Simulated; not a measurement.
# How the lattice of Os takes up heat

Os (space group Fm3̄m, No. 225); a = 3.805 Å. The phonons behind the curve were computed with LDA by linear response on a 4 × 4 × 4 mesh of wavevectors.

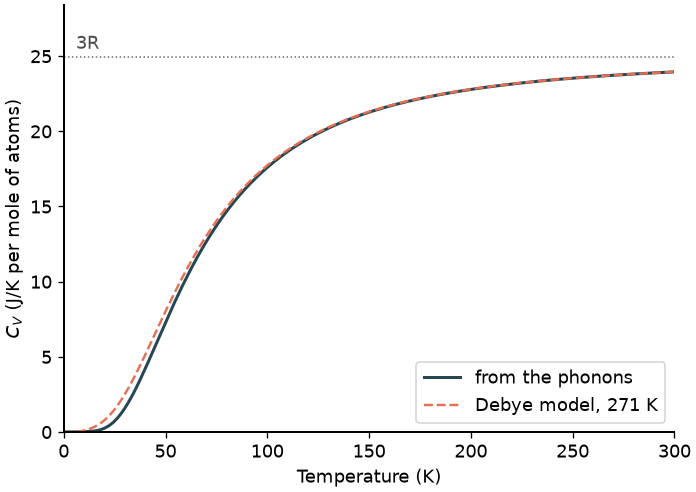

At 300 K the heat capacity is 24.0 J/K per mole of atoms, 96 % of the classical 3R = 24.9. It passes half of the classical value at 69 K. The highest phonon frequency is 188 cm⁻¹, which corresponds to 271 K: far below that temperature the stiffest modes are hardly excited. The dashed line is a Debye model with 271 K, taken from the second moment of the spectrum. It departs most near 34 K, where it is 1.0 J/K higher than the sum over the computed modes. All of this is harmonic, at constant volume.

This is not the usual form of Os, which has the space group P6₃/mmc.

Run time: 2.4 min on 4 threads of Arm Neoverse V1, shared host (DFPT phonons, LDA, Os, 1 atom, k-mesh 16×16×16, cutoff 898 eV, q-mesh 4×4×4).
